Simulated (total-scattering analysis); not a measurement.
# G(r) of liquid Au₀.₆₆Pt₀.₃₄

The sample is liquid Au₀.₆₆Pt₀.₃₄ at 1890 K, 500 atoms in a periodic box. The method: classical molecular dynamics, EAM universal-3 functions (Foiles, Baskes and Daw, Phys. Rev. B 33, 7983 (1986)). The density is 17.75 g/cm³. All curves are averages over 5.2 ps.

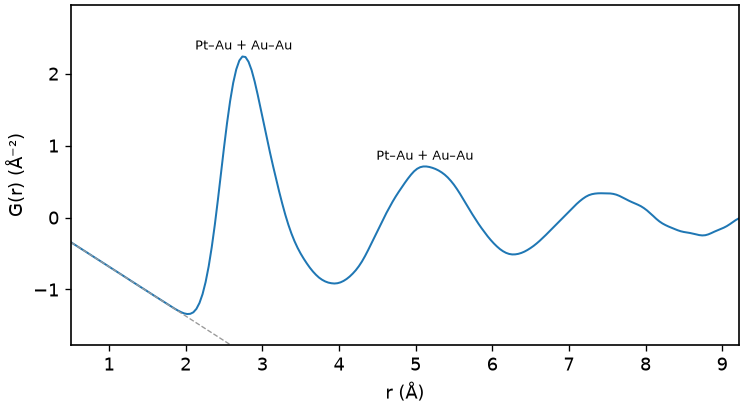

Here the peak at 2.76 Å comes mainly from Pt–Au and Au–Au pairs together and that at 5.12 Å from Pt–Au and Au–Au pairs together. At small r no two atoms meet, and G(r) follows −4πρ₀r (dashed) with ρ₀ = 0.0545 atoms per Å³. Measured curves are checked by that slope. The curve includes the broadening of a measurement up to Q = 25 Å⁻¹ with a Lorch window. It is the one for X-rays.

Unless a measurement is named, the values are calculated.

Measured cost: 15 s on 1 thread of Arm Neoverse V2, shared host (LAMMPS, dynamics of 29500 steps in all, Pt42Au83, 500 atoms).
